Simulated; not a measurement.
# CH₆AlGa: a spread of methods and bases

Aim: run CH₆AlGa under a spread of inputs, and see what each costs and gives.

Program: an electronic-structure code, Gaussian basis. Level of theory: the settings change from run to run. These are calculated values, not measurements.

## Step 1: The relaxed structure

An earlier PBE0-D4 in a triple-zeta def2 set relaxation fixed the geometry.

9 atoms, charge 0, spin multiplicity 1.

Atoms are counted from 1 here; the program's logs count them from 0.

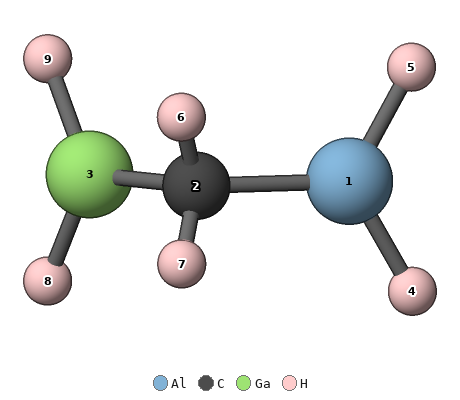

The structure; aluminium light blue, carbon dark grey, gallium green, hydrogen pink; atoms are numbered from 1 in the order of the file.

## Step 2: BHLYP/aug-pcseg-2

This run has charge -1, multiplicity 2, the search for lower states set to off.

Contents of in.yaml:

```yaml
crystal:
  periodic: [false, false, false]
  atoms:
    - {symbol: Al, position_ang: [-0.545602, -0.261653, 1.563096]}
    - {symbol: C, position_ang: [-0.545778, -0.320685, -0.374917]}
    - {symbol: Ga, position_ang: [0.979723, 0.515886, -1.270103]}
    - {symbol: H, position_ang: [0.138977, -1.429204, 2.394891]}
    - {symbol: H, position_ang: [-1.205646, 0.968264, 2.321634]}
    - {symbol: H, position_ang: [-1.447532, 0.194171, -0.724050]}
    - {symbol: H, position_ang: [-0.562230, -1.373342, -0.677655]}
    - {symbol: H, position_ang: [2.263491, -0.333967, -1.585624]}
    - {symbol: H, position_ang: [0.924586, 2.040530, -1.647274]}
basis:
  gaussian: {orbitals: aug-pcseg-2}
total_charge: -1
magnetization: {spin_polarized: true, initial_magnetization: 1}
hamiltonian: {xc: {name: BHLYP}}
scf: {lower_state_search: off}
output: {forces: true}
```

On the command line:

```sh
> dft run in.yaml --threads 2 --pin off --events-out ev --progress --plain --max-ram 4352MiB
```

The program printed, shortened:

```text
Functional definition: BHLYP
  name "BHLYP"
  cite "Becke, J. Chem. Phys. 98, 1372 (1993) doi:10.1063/1.464304"
  cite "Becke, Phys. Rev. A 38, 3098 (1988) doi:10.1103/PhysRevA.38.3098"
  cite "Lee, Yang & Parr, Phys. Rev. B 37, 785 (1988) doi:10.1103/PhysRevB.37.785"
[...]
1445 factors; their error is unknown
[...]
mean field -60109.47132035 eV, -2208.9823273597 hartree, gradient 3.1e-6 eV, S^2 0.753220; 0 other end points of the search recorded, 0 dependent functions left out
[...]
reference -60109.47152721 eV, -2208.9823349619 hartree; 29, 28 occupied and 264, 265 virtual orbitals, 1445 factors
Total energy: -60109.47152721 eV, -2208.9823349619 hartree
Atom 0 at    -0.545602    -0.261653     1.563096 Å, force     0.484068     0.269915    -0.058320 eV/Å
Atom 1 at    -0.545778    -0.320685    -0.374917 Å, force    -0.823091    -0.468420    -0.287415 eV/Å
Atom 2 at     0.979723     0.515886    -1.270103 Å, force     0.236159     0.141044     0.303491 eV/Å
Atom 3 at     0.138977    -1.429204     2.394891 Å, force    -0.041740     0.010003     0.069949 eV/Å
Atom 4 at    -1.205646     0.968264     2.321634 Å, force    -0.015840    -0.038528     0.071229 eV/Å
Atom 5 at    -1.447532     0.194171    -0.724050 Å, force     0.204755    -0.365018    -0.011843 eV/Å
Atom 6 at    -0.562230    -1.373342    -0.677655 Å, force    -0.204774     0.362203    -0.032831 eV/Å
Atom 7 at     2.263491    -0.333967    -1.585624 Å, force     0.096700     0.015679    -0.025841 eV/Å
Atom 8 at     0.924586     2.040530    -1.647274 Å, force     0.063764     0.073122    -0.028419 eV/Å
Dipole moment:    -0.300300    -0.191654    -0.783884 e Å
Checks for a lower state left out: stability, starts, cluster_reference, orbital_swaps, neighbouring_geometries, increment
```

It took 9.5 s on 2 threads of INTEL XEON PLATINUM 8581C at 2.30GHz, shared host; peak memory 1.1 GiB.

Largest force 0.990 eV/Å, ⟨S²⟩ 0.753.

## Step 3: B3LYP5/def2-mTZVPP

This run has charge +1, multiplicity 2, restricted open-shell orbitals, coordinates scaled by 1.25.

Contents of in.yaml:

```yaml
crystal:
  periodic: [false, false, false]
  atoms:
    - {symbol: Al, position_ang: [-0.682002, -0.327066, 1.953871]}
    - {symbol: C, position_ang: [-0.682222, -0.400856, -0.468646]}
    - {symbol: Ga, position_ang: [1.224654, 0.644857, -1.587628]}
    - {symbol: H, position_ang: [0.173721, -1.786505, 2.993614]}
    - {symbol: H, position_ang: [-1.507057, 1.210330, 2.902043]}
    - {symbol: H, position_ang: [-1.809415, 0.242713, -0.905063]}
    - {symbol: H, position_ang: [-0.702787, -1.716678, -0.847068]}
    - {symbol: H, position_ang: [2.829363, -0.417459, -1.982030]}
    - {symbol: H, position_ang: [1.155732, 2.550663, -2.059092]}
basis:
  gaussian: {orbitals: def2-mTZVPP}
total_charge: 1
magnetization: {spin_polarized: false, initial_magnetization: 1}
hamiltonian: {xc: {name: B3LYP5}}
```

Same command.

The program printed, shortened:

```text
Functional definition: B3LYP5
  name "B3LYP5"
  cite "Stephens, Devlin, Chabalowski & Frisch, J. Phys. Chem. 98, 11623 (1994) doi:10.1021/j100096a001"
  cite "Becke, Phys. Rev. A 38, 3098 (1988) doi:10.1103/PhysRevA.38.3098"
  cite "Lee, Yang & Parr, Phys. Rev. B 37, 785 (1988) doi:10.1103/PhysRevB.37.785"
  cite "Vosko, Wilk & Nusair, Can. J. Phys. 58, 1200 (1980) doi:10.1139/p80-159"
[...]
984 factors; integrals over basis functions are off by at most 1.0e-3 eV
[...]
mean field -60091.20324546 eV, -2208.3109879902 hartree, gradient 5.1e-5 eV, S^2 0.750000; 5 other end points of the search recorded, 0 dependent functions left out
reference -60091.20355677 eV, -2208.3109994306 hartree; 28, 27 occupied and 79, 80 virtual orbitals, 984 factors
Total energy: -60091.20355677 eV, -2208.3109994306 hartree
```

Wall time 3.3 s (2 threads of INTEL XEON PLATINUM 8581C at 2.30GHz, shared host); peak memory 0.33 GiB.

## Step 4: PBE0/aug-cc-pVDZ

Set apart from the defaults: D3(BJ) dispersion.

Contents of in.yaml:

```yaml
crystal:
  periodic: [false, false, false]
  atoms:
    - {symbol: Al, position_ang: [-0.545602, -0.261653, 1.563096]}
    - {symbol: C, position_ang: [-0.545778, -0.320685, -0.374917]}
    - {symbol: Ga, position_ang: [0.979723, 0.515886, -1.270103]}
    - {symbol: H, position_ang: [0.138977, -1.429204, 2.394891]}
    - {symbol: H, position_ang: [-1.205646, 0.968264, 2.321634]}
    - {symbol: H, position_ang: [-1.447532, 0.194171, -0.724050]}
    - {symbol: H, position_ang: [-0.562230, -1.373342, -0.677655]}
    - {symbol: H, position_ang: [2.263491, -0.333967, -1.585624]}
    - {symbol: H, position_ang: [0.924586, 2.040530, -1.647274]}
basis:
  gaussian: {orbitals: aug-cc-pVDZ}
hamiltonian: {xc: {name: PBE0}, dispersion: d3bj}
```

Same command.

The program printed:

```text
Functional definition: PBE0
  name "PBE0"
  cite "Adamo & Barone, J. Chem. Phys. 110, 6158 (1999) doi:10.1063/1.478522"
  cite "Perdew, Burke & Ernzerhof, Phys. Rev. Lett. 77, 3865 (1996) doi:10.1103/PhysRevLett.77.3865"
  parent pbe
  parameter a = 0.25
  parameter kappa = 0.804
  parameter beta = 0.06672455060314922
  exchange = (1 - a)*pbe_x(kappa = kappa, mu = beta*pi^2/3) + a*exact_x
  correlation = pbe_c(beta = beta)
1479 factors; their error is unknown
mean field evaluation 1: about -60087.3147 eV, gradient 6.0e1 eV
mean field evaluation 2: about -60075.9475 eV, gradient 7.7e1 eV
mean field evaluation 4: about -60096.2327 eV, gradient 1.6e0 eV
mean field evaluation 8: about -60096.2418 eV, gradient 6.8e-2 eV
mean field evaluation 16: about -60096.5497 eV, gradient 6.6e-5 eV
mean field -60096.54966709 eV, -2208.5074653610 hartree, gradient 6.6e-5 eV, S^2 0.000000; 0 other end points of the search recorded, 0 dependent functions left out
reference -60096.54972168 eV, -2208.5074673671 hartree; 28, 28 occupied and 112, 112 virtual orbitals, 1479 factors
Total energy: -60096.68531111 eV, -2208.5124501870 hartree
```

Run time: 1.4 s. Hardware: 2 threads of INTEL XEON PLATINUM 8581C at 2.30GHz, shared host; peak memory 0.31 GiB.

## Step 5: HSE06/def2-SVP

Options: charge +1, multiplicity 2, restricted open-shell orbitals, D3(BJ) dispersion.

Changes to in.yaml since step 4:

```diff
@@ -13,3 +13,5 @@
 basis:
-  gaussian: {orbitals: aug-cc-pVDZ}
-hamiltonian: {xc: {name: PBE0}, dispersion: d3bj}
+  gaussian: {orbitals: def2-SVP}
+total_charge: 1
+magnetization: {spin_polarized: false, initial_magnetization: 1}
+hamiltonian: {xc: {name: HSE06}, dispersion: d3bj}
```

Launched as before.

The program printed, shortened:

```text
Functional definition: HSE06
  name "HSE06"
  cite "Heyd, Scuseria & Ernzerhof, J. Chem. Phys. 118, 8207 (2003) doi:10.1063/1.1564060"
  cite "Krukau, Vydrov, Izmaylov & Scuseria, J. Chem. Phys. 125, 224106 (2006) doi:10.1063/1.2404663"
  cite "Heyd & Scuseria, J. Chem. Phys. 120, 7274 (2004) doi:10.1063/1.1668634"
  cite "Ernzerhof & Perdew, J. Chem. Phys. 109, 3313 (1998) doi:10.1063/1.476928"
  cite "Perdew, Burke & Ernzerhof, Phys. Rev. Lett. 77, 3865 (1996) doi:10.1103/PhysRevLett.77.3865"
  parent pbe
[...]
  # The whole range is PBE's own exchange, as in plane waves. The composition of these papers is wPBEh.
[...]
941 factors; integrals over basis functions are off by at most 1.2e-3 eV
90 factors; integrals over basis functions are off by at most 5.6e-7 eV
[...]
mean field -60077.77817804 eV, -2207.8176258623 hartree, gradient 2.3e-5 eV, S^2 0.750000; 7 other end points of the search recorded, 0 dependent functions left out
reference -60077.77822617 eV, -2207.8176276312 hartree; 28, 27 occupied and 66, 67 virtual orbitals, 941 factors
Total energy: -60077.89279391 eV, -2207.8218379178 hartree
```

Wall time 5.5 s (2 threads of INTEL XEON PLATINUM 8581C at 2.30GHz, shared host); peak memory 0.33 GiB.

## Step 6: CCSD/cc-pVDZ

Changes to in.yaml since step 5:

```diff
@@ -13,5 +13,4 @@
 basis:
-  gaussian: {orbitals: def2-SVP}
-total_charge: 1
-magnetization: {spin_polarized: false, initial_magnetization: 1}
-hamiltonian: {xc: {name: HSE06}, dispersion: d3bj}
+  gaussian: {orbitals: cc-pVDZ}
+hamiltonian: {xc: {name: HF}}
+correlation: {method: ccsd}
```

The command is unchanged.

The program printed, shortened:

```text
Functional definition: HF
  name "HF"
  cite "Fock, Z. Phys. 61, 126 (1930) doi:10.1007/BF01340294"
  parent pbe
[...]
893 factors; integrals over basis functions are off by at most 1.2e-3 eV
[...]
mean field -60040.94072939 eV, -2206.4638745937 hartree, gradient 2.3e-6 eV, S^2 0.000000; 0 other end points of the search recorded, 0 dependent functions left out
15 core orbitals not correlated: weight in the atoms' cores, before any rotation towards them, 1.000 or more for the frozen orbitals, at most 0.000 for the correlated occupied ones
reference -60040.94072939 eV, -2206.4638745937 hartree; 13, 13 occupied and 61, 61 virtual orbitals, 893 factors
second order -8.29499235 eV of doubles, -0.00000000 eV of singles
cycle   1  -9.15584820 eV  change   -8.6e-1 eV  update   8.1e-2
[...]
cycle   9  -9.57453619 eV  change    7.7e-7 eV  update   1.4e-5
Total energy: -60050.51526558 eV, -2206.8157323088 hartree
```

Run time: 1.4 s. Hardware: 2 threads of INTEL XEON PLATINUM 8581C at 2.30GHz, shared host; peak memory 0.29 GiB.

T1 0.010.

## Step 7: BHLYP/def2-mTZVPP

Options: density fitting with def2-universal-jkfit.

Changes to in.yaml since step 6:

```diff
@@ -13,4 +13,4 @@
 basis:
-  gaussian: {orbitals: cc-pVDZ}
-hamiltonian: {xc: {name: HF}}
-correlation: {method: ccsd}
+  gaussian: {orbitals: def2-mTZVPP, fitting: {mean_field: def2-universal-jkfit}}
+hamiltonian: {xc: {name: BHLYP}}
+output: {forces: true}
```

Same command.

The program printed, shortened:

```text
Functional definition: BHLYP
  name "BHLYP"
  cite "Becke, J. Chem. Phys. 98, 1372 (1993) doi:10.1063/1.464304"
  cite "Becke, Phys. Rev. A 38, 3098 (1988) doi:10.1103/PhysRevA.38.3098"
  cite "Lee, Yang & Parr, Phys. Rev. B 37, 785 (1988) doi:10.1103/PhysRevB.37.785"
[...]
577 factors; integrals over basis functions are off by at most 3.8e-1 eV
[...]
mean field -60107.92319828 eV, -2208.9254349232 hartree, gradient 2.0e-5 eV, S^2 0.000000; 0 other end points of the search recorded, 0 dependent functions left out
[...]
reference -60107.92340455 eV, -2208.9254425032 hartree; 28, 28 occupied and 79, 79 virtual orbitals, 577 factors
Total energy: -60107.92340455 eV, -2208.9254425032 hartree
Atom 0 at    -0.545602    -0.261653     1.563096 Å, force    -0.006478     0.001038     0.166127 eV/Å
Atom 1 at    -0.545778    -0.320685    -0.374917 Å, force    -0.252558    -0.143434    -0.011928 eV/Å
Atom 2 at     0.979723     0.515886    -1.270103 Å, force     0.139195     0.075304    -0.099899 eV/Å
Atom 3 at     0.138977    -1.429204     2.394891 Å, force    -0.091042     0.159386    -0.094121 eV/Å
Atom 4 at    -1.205646     0.968264     2.321634 Å, force     0.090636    -0.165188    -0.084366 eV/Å
Atom 5 at    -1.447532     0.194171    -0.724050 Å, force     0.200752    -0.158654     0.053343 eV/Å
Atom 6 at    -0.562230    -1.373342    -0.677655 Å, force    -0.033442     0.257124     0.041318 eV/Å
Atom 7 at     2.263491    -0.333967    -1.585624 Å, force    -0.069614     0.068934     0.012860 eV/Å
Atom 8 at     0.924586     2.040530    -1.647274 Å, force     0.022551    -0.094511     0.016667 eV/Å
Dipole moment:    -0.124937    -0.073365    -0.094691 e Å
```

Run time: 0.8 s. Hardware: 2 threads of INTEL XEON PLATINUM 8581C at 2.30GHz, shared host.

Largest force 0.291 eV/Å, dipole 0.83 D.

## Step 8: revPBE/def2-mTZVPP

Set apart from the defaults: multiplicity 3, atoms shaken by 0.08 Å, finite nuclei.

Contents of in.yaml:

```yaml
crystal:
  periodic: [false, false, false]
  atoms:
    - {symbol: Al, position_ang: [-0.613072, -0.191568, 1.614372]}
    - {symbol: C, position_ang: [-0.567522, -0.347005, -0.322648]}
    - {symbol: Ga, position_ang: [0.889111, 0.625253, -1.231369]}
    - {symbol: H, position_ang: [-0.007089, -1.434573, 2.471839]}
    - {symbol: H, position_ang: [-1.178400, 0.873704, 2.261828]}
    - {symbol: H, position_ang: [-1.469627, 0.277222, -0.742677]}
    - {symbol: H, position_ang: [-0.591698, -1.492183, -0.623334]}
    - {symbol: H, position_ang: [2.269693, -0.250257, -1.519368]}
    - {symbol: H, position_ang: [0.892146, 2.076682, -1.678352]}
basis:
  gaussian: {orbitals: def2-mTZVPP, nuclear_model: gaussian}
magnetization: {spin_polarized: true, initial_magnetization: 2}
hamiltonian: {xc: {name: revPBE}}
output: {forces: true}
```

Launched as before.

The program printed, shortened:

```text
Functional definition: revPBE
  name "revPBE"
  cite "Zhang & Yang, Phys. Rev. Lett. 80, 890 (1998) doi:10.1103/PhysRevLett.80.890"
  cite "Perdew, Burke & Ernzerhof, Phys. Rev. Lett. 77, 3865 (1996) doi:10.1103/PhysRevLett.77.3865"
[...]
1138 factors; their error is unknown
[...]
mean field -60098.88633202 eV, -2208.5933362135 hartree, gradient 3.0e-5 eV, S^2 2.005310; 8 other end points of the search recorded, 0 dependent functions left out
[...]
reference -60098.88640275 eV, -2208.5933388127 hartree; 29, 27 occupied and 78, 80 virtual orbitals, 1138 factors
Total energy: -60098.88640275 eV, -2208.5933388127 hartree
Atom 0 at    -0.613072    -0.191568     1.614372 Å, force     2.807115    -2.989829    -0.500091 eV/Å
Atom 1 at    -0.567522    -0.347005    -0.322648 Å, force    -2.395412    -2.097673    -2.006955 eV/Å
Atom 2 at     0.889111     0.625253    -1.231369 Å, force     1.614598     0.361627     0.119365 eV/Å
Atom 3 at    -0.007089    -1.434573     2.471839 Å, force     0.013209    -0.112030    -0.302435 eV/Å
Atom 4 at    -1.178400     0.873704     2.261828 Å, force    -2.025960     3.701936     1.928558 eV/Å
Atom 5 at    -1.469627     0.277222    -0.742677 Å, force     1.035542    -1.486699     0.236703 eV/Å
Atom 6 at    -0.591698    -1.492183    -0.623334 Å, force    -0.364054     2.110669     0.316870 eV/Å
Atom 7 at     2.269693    -0.250257    -1.519368 Å, force    -0.494401    -0.220758     0.264429 eV/Å
Atom 8 at     0.892146     2.076682    -1.678352 Å, force    -0.190638     0.732757    -0.056443 eV/Å
Dipole moment:    -0.275398    -0.231359    -0.252659 e Å
```

Run time: 3.3 s. Hardware: 2 threads of INTEL XEON PLATINUM 8581C at 2.30GHz, shared host.

Largest force 4.640 eV/Å, dipole 2.11 D, ⟨S²⟩ 2.005.

## Step 9: r2SCAN/def2-mTZVP

Options: unrestricted orbitals, a point charge of 2.00 e beside it, high accuracy.

Contents of in.yaml:

```yaml
crystal:
  periodic: [false, false, false]
  atoms:
    - {symbol: Al, position_ang: [-0.545602, -0.261653, 1.563096]}
    - {symbol: C, position_ang: [-0.545778, -0.320685, -0.374917]}
    - {symbol: Ga, position_ang: [0.979723, 0.515886, -1.270103]}
    - {symbol: H, position_ang: [0.138977, -1.429204, 2.394891]}
    - {symbol: H, position_ang: [-1.205646, 0.968264, 2.321634]}
    - {symbol: H, position_ang: [-1.447532, 0.194171, -0.724050]}
    - {symbol: H, position_ang: [-0.562230, -1.373342, -0.677655]}
    - {symbol: H, position_ang: [2.263491, -0.333967, -1.585624]}
    - {symbol: H, position_ang: [0.924586, 2.040530, -1.647274]}
basis:
  gaussian: {orbitals: def2-mTZVP, point_charges: [{charge: 2.00, position_ang: [6.788, 0.851, -0.047]}]}
magnetization: {spin_polarized: true, initial_magnetization: 0}
hamiltonian: {xc: {name: r2SCAN}}
accuracy: high
output: {forces: true}
```

The command is unchanged.

The program printed, shortened:

```text
Functional definition: r2SCAN
  name "r2SCAN"
  cite "Furness, Kaplan, Ning, Perdew & Sun, J. Phys. Chem. Lett. 11, 8208 (2020) doi:10.1021/acs.jpclett.0c02405"
  cite "Furness, Kaplan, Ning, Perdew & Sun, J. Phys. Chem. Lett. 11, 9248 (2020) doi:10.1021/acs.jpclett.0c03077"
  parent r2scan
[...]
1954 factors; integrals over basis functions are off by at most 4.6e-9 eV
[...]
mean field -60107.55976676 eV, -2208.9120790609 hartree, gradient 1.4e-8 eV, S^2 0.000000; 0 other end points of the search recorded, 0 dependent functions left out
[...]
reference -60107.55977126 eV, -2208.9120792265 hartree; 28, 28 occupied and 67, 67 virtual orbitals, 1954 factors
Total energy: -60107.55977126 eV, -2208.9120792265 hartree
Atom 0 at    -0.545602    -0.261653     1.563096 Å, force    -0.366899     0.001535     0.308072 eV/Å
Atom 1 at    -0.545778    -0.320685    -0.374917 Å, force     0.450116     0.049420    -0.315790 eV/Å
Atom 2 at     0.979723     0.515886    -1.270103 Å, force    -0.906393     0.036129     0.057569 eV/Å
Atom 3 at     0.138977    -1.429204     2.394891 Å, force     0.163428     0.002003    -0.057528 eV/Å
Atom 4 at    -1.205646     0.968264     2.321634 Å, force     0.095593     0.008186    -0.054846 eV/Å
Atom 5 at    -1.447532     0.194171    -0.724050 Å, force     0.013314     0.019795    -0.013731 eV/Å
Atom 6 at    -0.562230    -1.373342    -0.677655 Å, force    -0.046124    -0.031707     0.001835 eV/Å
Atom 7 at     2.263491    -0.333967    -1.585624 Å, force     0.451909    -0.025290     0.109151 eV/Å
Atom 8 at     0.924586     2.040530    -1.647274 Å, force     0.235218    -0.023728     0.034935 eV/Å
Dipole moment:    -0.565615    -0.113697    -0.023908 e Å
```

It took 7 s on 2 threads of INTEL XEON PLATINUM 8581C at 2.30GHz, shared host; peak memory 0.49 GiB.

Largest force 0.909 eV/Å, dipole 2.77 D, ⟨S²⟩ 0.000.

## Step 10: HSE06/6-31G

Set apart from the defaults: density fitting with def2-universal-jkfit.

Changes to in.yaml since step 9:

```diff
@@ -13,6 +13,3 @@
 basis:
-  gaussian: {orbitals: def2-mTZVP, point_charges: [{charge: 2.00, position_ang: [6.788, 0.851, -0.047]}]}
-magnetization: {spin_polarized: true, initial_magnetization: 0}
-hamiltonian: {xc: {name: r2SCAN}}
-accuracy: high
-output: {forces: true}
+  gaussian: {orbitals: 6-31G, fitting: {mean_field: def2-universal-jkfit}}
+hamiltonian: {xc: {name: HSE06}}
```

Same command.

The program printed, shortened:

```text
Functional definition: HSE06
  name "HSE06"
  cite "Heyd, Scuseria & Ernzerhof, J. Chem. Phys. 118, 8207 (2003) doi:10.1063/1.1564060"
  cite "Krukau, Vydrov, Izmaylov & Scuseria, J. Chem. Phys. 125, 224106 (2006) doi:10.1063/1.2404663"
  cite "Heyd & Scuseria, J. Chem. Phys. 120, 7274 (2004) doi:10.1063/1.1668634"
  cite "Ernzerhof & Perdew, J. Chem. Phys. 109, 3313 (1998) doi:10.1063/1.476928"
  cite "Perdew, Burke & Ernzerhof, Phys. Rev. Lett. 77, 3865 (1996) doi:10.1103/PhysRevLett.77.3865"
  parent pbe
[...]
  # The whole range is PBE's own exchange, as in plane waves. The composition of these papers is wPBEh.
[...]
577 factors; integrals over basis functions are off by at most 9.4e-2 eV
577 factors; integrals over basis functions are off by at most 1.8e-7 eV
[...]
mean field -60086.74743577 eV, -2208.1472400043 hartree, gradient 5.7e-5 eV, S^2 0.000000; 0 other end points of the search recorded, 0 dependent functions left out
reference -60086.74749527 eV, -2208.1472421909 hartree; 28, 28 occupied and 35, 35 virtual orbitals, 577 factors
Total energy: -60086.74749527 eV, -2208.1472421909 hartree
```

Run time: 0.5 s. Hardware: 2 threads of INTEL XEON PLATINUM 8581C at 2.30GHz, shared host.

## Step 11: The runs in one table

| level | charge | multiplicity | geometry | functions | energy (eV) | time |
| --- | --- | --- | --- | --- | --- | --- |
| BHLYP/aug-pcseg-2 | -1 | 2 | relaxed | 293 | -60109.472 | 9.5 s |
| B3LYP5/def2-mTZVPP | 1 | 2 | scaled | 107 | -60091.204 | 3.3 s |
| PBE0/aug-cc-pVDZ | 0 | 1 | relaxed | 140 | -60096.685 | 1.4 s |
| HSE06/def2-SVP | 1 | 2 | relaxed | 94 | -60077.893 | 5.5 s |
| CCSD/cc-pVDZ | 0 | 1 | relaxed | 89 | -60050.515 | 1.4 s |
| BHLYP/def2-mTZVPP | 0 | 1 | relaxed | 107 | -60107.923 | 0.8 s |
| revPBE/def2-mTZVPP | 0 | 3 | shaken | 107 | -60098.886 | 3.3 s |
| r2SCAN/def2-mTZVP | 0 | 1 | relaxed, point charge | 95 | -60107.560 | 7 s |
| HSE06/6-31G | 0 | 1 | relaxed | 63 | -60086.747 | 0.5 s |

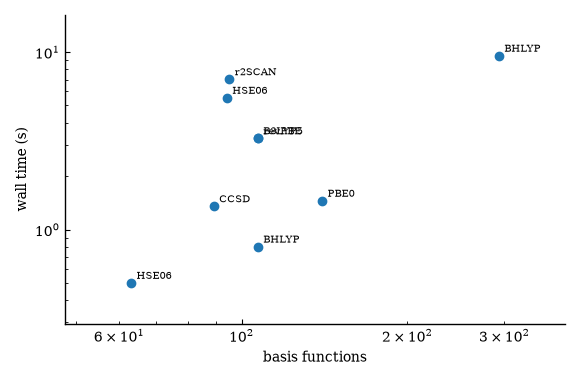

Wall time against the number of basis functions (shared host).

## Step 12: Results

| quantity | value |
| --- | --- |
| runs | 9 |
| quickest | HSE06/6-31G, 0.5 s |
| slowest | BHLYP/aug-pcseg-2, 9.5 s |
| spread of total energies, same state and geometry | 57.4 eV |

BHLYP/aug-pcseg-2 took 19 times as long as HSE06/6-31G. The jobs differ in tasks and options as well as level. The totals spread over 57 eV; they can't be compared across methods or bases. At the PBE0-D4/def2-TZVP geometry and in the same state, runs without warnings or point charges leave forces up to 0.29 eV/Å (BHLYP/def2-mTZVPP).

Hardware for the timed runs behind this: 2 threads of Intel Xeon Platinum 8581C. The machines were shared with other jobs. The program was a development build.
